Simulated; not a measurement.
# Which axis? Three views of TiSi

TiSi, orthorhombic, space group Pnma (No. 62); a = 6.505 Å, b = 3.634 Å and c = 4.989 Å. Cell and atoms were relaxed with r²SCAN.

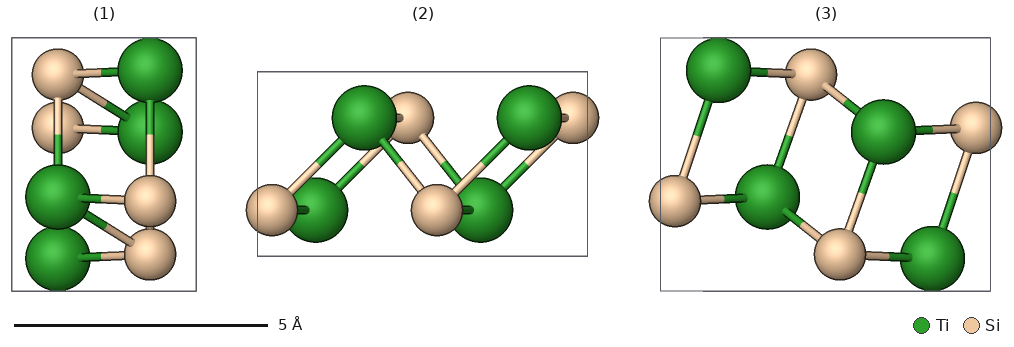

## Questions

1. Panel (1) looks down which axis?
2. Panel (2) looks down which axis?
3. Panel (3) looks down which axis?

## Answers

1. Down a: its outline is spanned by b and c (3.63 by 4.99 Å), which the scale bar confirms.
2. Down c: its outline is spanned by a and b (6.50 by 3.63 Å), which the scale bar confirms.
3. Down b: its outline is spanned by a and c (6.50 by 4.99 Å), which the scale bar confirms.

The run says nothing on whether this crystal structure is the stable one.

Run time: 4.6 min on 1 thread of AMD EPYC 7R43 (Zen 3), shared host (cell relaxation, r2SCAN, TiSi, 8 atoms, k-mesh 6×11×8, cutoff 500 eV).
